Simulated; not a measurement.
# Rh: the cost of one run

Computed with an electronic-structure code (DFT PBE, scalar-relativistic, plane waves, PAW, unless a step's input says otherwise).

## 1. Starting point

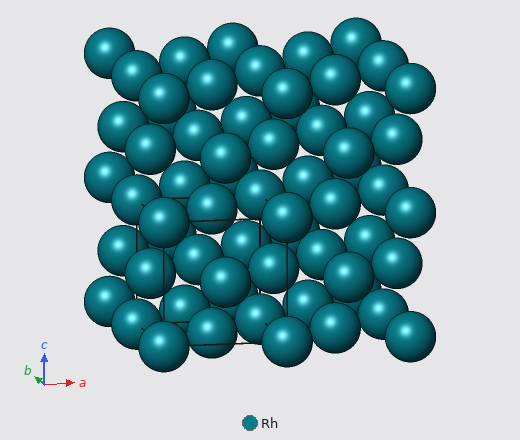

Start, viewed slightly off an axis; rhodium blue. 2×2×2 cells are drawn. Atoms on the faces are drawn again on the opposite ones. The cell drawn here is the conventional one.

Coordinates:

```xyz
1
Lattice="0.0000 1.9030 1.9030 1.9030 0.0000 1.9030 1.9030 1.9030 0.0000" Properties=species:S:1:pos:R:3 pbc="T T T"
Rh    0.0000    0.0000    0.0000
```

This is candidate A: structure listed in a database for this formula (Fm-3m, No. 225).

(A quick probe on a coarse mesh, which set the mesh and smearing, is not shown.)

## 3. A loose first relaxation (candidate A)

Input file input.yaml:

```yaml
crystal:
  lattice:
    - [0.0, 1.9029860865, 1.9029860865]
    - [1.9029860865, 0.0, 1.9029860865]
    - [1.9029860865, 1.9029860865, 0.0]
  atoms:
    - { symbol: Rh, position: [0.0, 0.0, 0.0] }
basis:
  ecutwfc: 420
kpoints:
  mp_grid: { grid: [8, 8, 8] }
hamiltonian:
  xc: pbe
scf:
  occupations: { method: gaussian, width: 0.1 }
  lower_state_search: "off"
output:
  forces: true
  stress: true
  eigenvalues: true
relax:
  adjacent_minimum: "off"
  f_tol: 0.04
  max_steps: 70
  cell: { stress_tol: 0.4 }
```

What time and memory should one allow on 1 thread of an x86-64 CPU, shared host?

About 1.2 s, with a peak of 0.45 GiB.
